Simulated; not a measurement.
# Which axis? Three views of CsPb₂Br₅

CsPb₂Br₅ (space group I4/mcm, No. 140); a = 8.261 Å and c = 14.526 Å. The picture shows the structure after relaxing cell and atoms with LDA.

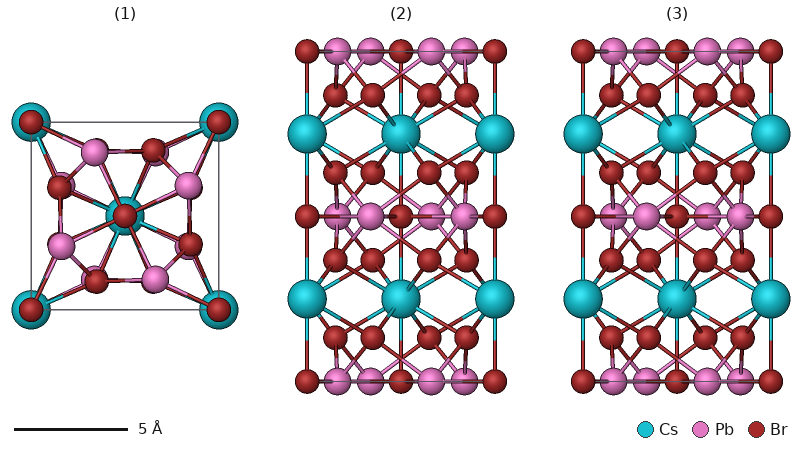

## Questions

1. Which panel looks down c?

## Answers

1. Panel (1). Down c the outline of a tetragonal cell is a square, 8.26 Å on a side. The other two show rectangles of 8.26 by 14.53 Å.

Atoms that lie behind one another merge in such a view: the 53 balls drawn show at 43 places down a, 43 places down b and 21 places down c.

Run time: 2.2 min on 1 thread of AMD EPYC 9R45 (Zen 5), shared host (cell relaxation, LDA, CsPb2Br5, 16 atoms, k-mesh 5×5×5, cutoff 420 eV).
